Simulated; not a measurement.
# V_Si (−1) in a 72-atom cell of SiO2 (P3_221), part 2 of 2

How does the lattice of SiO2 (P3_221) respond to V_Si at charge −1, and which states lie at the filling edge? The model is a cell of 72 host atoms with 1 Si taken out.

Plane-wave PAW DFT, PBEsol; relaxation and single points of a defect supercell at fixed charge in a uniform background.

So far: Starting point; Relaxing the atoms, PBEsol.

### 3. Levels and charges at this geometry

Level of this step: plane-wave PAW DFT, PBEsol; single point of a charged defect supercell on the structure relaxed with PBEsol; PAW set soft_1.

The relaxed structure is kept and the sampling changed to a 2×2×2 shifted mesh. This run also reports how far each state near the gap is spread, and the spin density at the nuclei.

The sampling is now a 2×2×2 shifted mesh.

Contents of qm1_M3.point/input.yaml:

```yaml
crystal:
  checkpoint: "../qm1_M3.relax.run"
  host: checkpoint
total_charge: -1
basis:
  ecutwfc: 420
  xc_grid: 2
hamiltonian:
  xc: pbesol
  pseudopotentials: { kind: paw, paw: { folder: soft_1 }, xc_functional: pbe }
kpoints:
  mp_grid: { grid: [2, 2, 2], shift: [0.5, 0.5, 0.5] }
magnetization:
  spin_polarized: true
  initial_magnetization: 3
  spin_locking: { lock_magnetization: hard }
scf:
  occupations: { method: fermi_dirac, width: 0.01 }
  max_iter: 80
output:
  forces: true
  eigenvalues: true
  charged_corrections:
    epsilon: [2.49, 2.49, 2.52]
    static_epsilon: [4.63, 4.63, 4.85]
    defect_position: [0.264869, 0.264869, 0.5]
  eigenstates: { localisation: true }
  populations: true
  efg: {}
checkpoint:
  read: "../qm1_M3.relax.run"
  write: "../qm1_M3.point.run"
  compress: false
  write_wavefunctions: false
  write_every: 100000
```

On the command line:

```console
> dft run input.yaml --threads 8 --pin off --max-ram 22609MiB --backend cpu --events-out ev --progress --plain --runs-dir out
```

Numbers of over 12 decimals in the logs are rounded to 6 here.

Log:

```text
[...]
crystal.checkpoint: the structure is that of <dir>, a `relax` run, at its step 10: its result, under pbesol at a charge of -1 e; 71 atoms read, 0 with a starting moment; crystal.structure_sha256 for this input is
[...]
Crystal: 71 atoms, lattice volume = 923.038 Å³
Basis set: ecut = 420 eV, 18049 PW (Γ), exchange–correlation on 144×144×150 points (8 copies of the dense FFT grid, shifted against one another)
Bands: 263, of which v1, the nominal top of the filled ones, is band 191 counted from 1 (190 counted from 0)
Symmetry: 1 space group operations
[...]
k-points: 4 of 8 (time reversal used)
[...]
Stability of the state it starts from, as read at its close in the collinear treatment: not read negative (Ritz values of 1 − χ₀K, real part plus size of imaginary part, from 0.94 to 1.2, by its mixing steps under no symmetry); [...]
Starting moments: Σ|m| = 3 μB on 71 of 71 sites; this step starts from the density that it was given
[...]
iter 1 solved again at ethr=4.42e-7 eV; its pass at ethr=3.10e-3 eV (dr2=1.68e-3 eV) is discarded
[...]
SCF iter   8: F=-41278.018374 eV  HF=-41278.018374 eV  |F-HF|=6.55e-11  |Δ(HF+E_count)|=   1.83e-8  Δρ=1.06e-6 (↑6.36e-7 ↓1.06e-6)  dr2=1.18e-8  dr2_m=2.69e-9  M=3.000 μB ∫|m|=3.121 μB  ethr=2.62e-11  ⟨swp⟩=2.4  Hψ=5907  notcnv=0
SCF 1 converged in 8 iterations: F = -41278.018374 eV  dr2 = 1.18e-8
[...]
SCF converged after 8 iterations
[...]
Magnetization: 3.0000 μB (192.0000 up, 189.0000 down)
Absolute magnetization: 3.1229 μB (∫|ρ↑−ρ↓|, with the PAW one-centre terms)
[...]
Per-site moments (μB) at R_I (Å): [(-4.240051081204226e-5, 0.666059), (4.860610533428419e-6, 0.667033), (4.5910899307897e-5, 0.669930), [... 68 left out ...]
Free energy (F): -41278.018374 eV
[...]
Internal energy: -41278.018374 eV  (E = F + TS)
E sigma→0 (E₀):  -41278.018374 eV
Entropy (-TS):   -0.000000 eV (-0.000 meV/atom)
Fermi energy:    3.402839 (↑ 5.392614, ↓ 3.402839) eV
[...]
--- Forces (eV/Å), atoms counted from 1 ---
  atom   1  Si    -0.00122053     0.00225189     0.00821652
  atom   2  Si    -0.00232173    -0.00628227    -0.00001167
  atom   3  Si     0.00532457    -0.00353769    -0.00361535
  atom   4  O     -0.00463774     0.00410590    -0.00515672
  atom   5  O     -0.00056460     0.00151405     0.00008696
  [... 1 atom left out ...]
  atom   7  O     -0.00572333    -0.00277243     0.00223128
  [... 2 atoms left out ...]
  atom  10  Si    -0.00771177    -0.00023081    -0.00276819
  [... 3 atoms left out ...]
  atom  14  O     -0.00321404    -0.00377609    -0.00206706
  [... 1 atom left out ...]
  atom  16  O      0.00476588     0.00034034     0.00473264
  atom  17  O      0.00977661    -0.00476124     0.00322503
  [... 2 atoms left out ...]
  atom  20  Si    -0.00449586    -0.00209930     0.00175299
  [... 24 atoms left out ...]
  atom  45  Si     0.00067641    -0.00454074    -0.00471782
  [... 26 atoms left out ...]
  max |Σ_I F_I| component: 2.96e-5 eV/Å
--- PAW observables at the nuclei: V_zz in 10²¹ V/m², potentials from the cell's mean, atoms counted from 1 ---
  [... 4 lines on atoms farther from the defect left out ...]
  atom   3  Si V_zz =    -2.914736   η = 0.6000   by run symmetry: allowed
            electrostatic potential = -1354.944462 V   contact ρ = 12818.970725 e/Å³   contact ρ_s (e/Å³): all electrons -0.270103, valence -0.267194
  atom   4  O  V_zz =    +9.652186   η = 0.1627   by run symmetry: allowed
[...]
atom   5  O  V_zz =    +7.414782   η = 0.2427   by run symmetry: allowed
[...]
atom   7  O  V_zz =    +9.473101   η = 0.2287   by run symmetry: allowed
[...]
atom  10  Si V_zz =    -2.912875   η = 0.5964   by run symmetry: allowed
[...]
atom  14  O  V_zz =    +9.457297   η = 0.2271   by run symmetry: allowed
[...]
atom  16  O  V_zz =    +7.379009   η = 0.2467   by run symmetry: allowed
[...]
atom  17  O  V_zz =    +9.663787   η = 0.1607   by run symmetry: allowed
[...]
atom  20  Si V_zz =    -3.158310   η = 0.5298   by run symmetry: allowed
[...]
atom  45  Si V_zz =    -3.148731   η = 0.5330   by run symmetry: allowed
[...]
F Makov-Payne    = n/a  (the rows are of the electrons' constant alone; dft place-levels tells what screens the charge)
[...]
--- Band table (eV; the first three rows and the last of 8) ---
[...]
[... further k-points left out ...]
--- Löwdin populations: 71 sites ---
  site symbol       q [e]    m [muB]
     0     Si      2.3003    -0.0003
     1     Si      2.3013    -0.0000
     2     Si      2.3392    -0.0087
     3      O      6.7409     0.0035
     4      O      6.5009     0.6742
  [... 1 atom left out ...]
     6      O      6.4717     0.7333
  [... 2 atoms left out ...]
     9     Si      2.3392    -0.0088
  [... 3 atoms left out ...]
    13      O      6.4715     0.7337
  [... 1 atom left out ...]
    15      O      6.4997     0.6763
    16      O      6.7409     0.0035
  [... 2 atoms left out ...]
    19     Si      2.3380    -0.0042
  [... 24 atoms left out ...]
    44     Si      2.3379    -0.0042
  [... 26 atoms left out ...]
  spilling = 0.013650 (of n_electrons = 381.000000)
```

Run time: 88 s. Hardware: 8 threads of Arm Neoverse V2, shared host; peak memory 7.9 GiB.

In the SCF lines HF is the Harris–Foulkes energy and dr2 the Hartree energy of the density residual, in eV; the loop may stop once dr2 is under the threshold and the program's other checks hold. Hψ counts applications of the Hamiltonian.

Under PBEsol at a 2×2×2 shifted mesh the largest force component on this structure is 0.01 eV/Å.

From eigenstates.tsv, first k-point; energies on the run's zero. The participation number counts the atoms that a state is spread over, of 71; bands count from 0.

```csv
spin,band,energy (eV),occupation,participation,largest share on,share
down,183,1.929,1.00,22.3,O7,0.11
down,184,2.438,1.00,6.8,O16,0.24
down,185,2.548,1.00,6.2,O5,0.26
down,186,2.777,1.00,3.8,O14,0.36
down,187,3.132,1.00,4.2,O16,0.34
down,188,3.234,1.00,6.0,O7,0.22
down,189,3.571,0.00,5.5,O16,0.23
down,190,4.136,0.00,5.4,O7,0.26
down,191,4.153,0.00,5.3,O14,0.26
down,192,8.520,0.00,63.7,O59,0.02
down,193,9.174,0.00,54.1,O31,0.04
up,186,2.054,1.00,7.9,O14,0.24
up,187,2.312,1.00,6.0,O16,0.28
up,188,2.403,1.00,6.9,O7,0.21
up,189,2.631,1.00,5.4,O16,0.30
up,190,2.640,1.00,5.8,O5,0.26
up,191,2.691,1.00,6.1,O14,0.23
up,192,8.497,0.00,64.3,O59,0.02
up,193,9.155,0.00,55.2,O31,0.04
up,194,9.179,0.00,52.1,O13,0.04
up,195,9.414,0.00,57.1,O69,0.04
up,196,9.837,0.00,62.2,O40,0.03
```

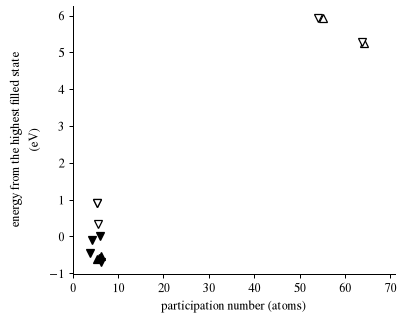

States next to the filling edge at the first k-point: energy against spread. Filled marks are occupied, open marks empty; triangles up and down are the spins.

Under PBEsol at the first k-point of a 2×2×2 shifted mesh, the highest filled state is spin down, spread over 6 of 71 atoms, and the lowest empty one, 0.34 eV above it, is spin down, spread over 6 of 71 atoms.

Valence electrons by atom (Löwdin), nearest atoms first, with the excess over far atoms of the same element, which can also hold differences between inequivalent host sites (the log counts sites from 0):

| atom | distance from the centre (Å) | electrons | excess |
| --- | --- | --- | --- |
| O14 | 1.46 | 6.472 | -0.275 |
| O7 | 1.47 | 6.472 | -0.275 |
| O16 | 1.68 | 6.500 | -0.247 |
| O5 | 1.68 | 6.501 | -0.246 |
| Si45 | 2.92 | 2.338 | 0.034 |
| Si20 | 2.92 | 2.338 | 0.034 |
| Si10 | 2.98 | 2.339 | 0.036 |
| Si3 | 2.99 | 2.339 | 0.036 |

The largest moments in the atoms' spheres: O14 0.54, O7 0.54, O16 0.50, O5 0.50, O24 0.03, O50 0.03 μB.

Isotropic hyperfine couplings from the contact spin densities (Fermi contact term with core polarisation, no dipolar part), the largest:

```
atom  isotope  distance from the centre (Å)  contact spin density (e/Å³)  A (MHz)
 O16      17O                          1.68                        0.990    -29.6
  O5      17O                          1.68                        0.988    -29.6
  O7      17O                          1.47                        0.608    -18.2
 O14      17O                          1.46                        0.605    -18.1
Si10     29Si                          2.98                       -0.271     11.9
 Si3     29Si                          2.99                       -0.270     11.9
Si45     29Si                          2.92                       -0.161      7.1
Si20     29Si                          2.92                       -0.161      7.0
 O53      17O                          4.08                        0.139     -4.2
 O21      17O                          4.09                        0.139     -4.1
```

### 4. Summary of results

```yaml
charge: −1
total_moment: 3.00 μB, locked in the input
energy_gained_in_the_first_finished_relaxation_of_this_state_as_set_up: 3.51 eV, from the randomly displaced start
largest_displacement_from_the_ideal_sites: 0.44 Å
atoms_nearest_to_the_centre: O 1.46, O 1.47, O 1.68, O 1.68, Si 2.92, Si 2.92 Å
highest_filled_state_at_the_first_k_point: spin down, spread over 6 of 71 atoms
lowest_empty_state_at_the_first_k_point: 0.34 eV above it, spin down, spread over 6 of 71 atoms
largest_moment_in_an_atom_s_sphere: 0.54 μB on O14; 3 others come within a tenth of that
largest_contact_hyperfine_coupling: -30 MHz (17O, O16)
```

At charge −1 the cell relaxes by 3.51 eV from its start (a figure that depends in part on that start) in its first finished relaxation; after the last one (PBEsol) atoms stand up to 0.44 Å from the ideal sites; at the first k-point the highest filled state is spread over 6 of 71 atoms and the lowest empty one lies 0.34 eV above it. The energy fell by 3.510 eV from the randomly displaced start; against the sites as typed, O5 ends farthest off, by 0.44 Å, once the mean shift is taken out. Limits: PBEsol makes the gap too small and tends to spread out bound carriers.

[Logs are printed without paths, hosts, clocks, repeated set-up lines and the standing remarks that a program may print on its own settings, such as how far it seeks lower states.]

[Hosts, paths, dates, database ids (printed as entryN), source tags and the programs' standing remarks are cut or masked in the printed files.]

[A defect's name tells the site on which it was built; relaxed atoms can leave that site.]

[For some hosts the program warned that the k-mesh of the response run may be too coarse for force constants and the static dielectric constant; such warnings are not shown here.]
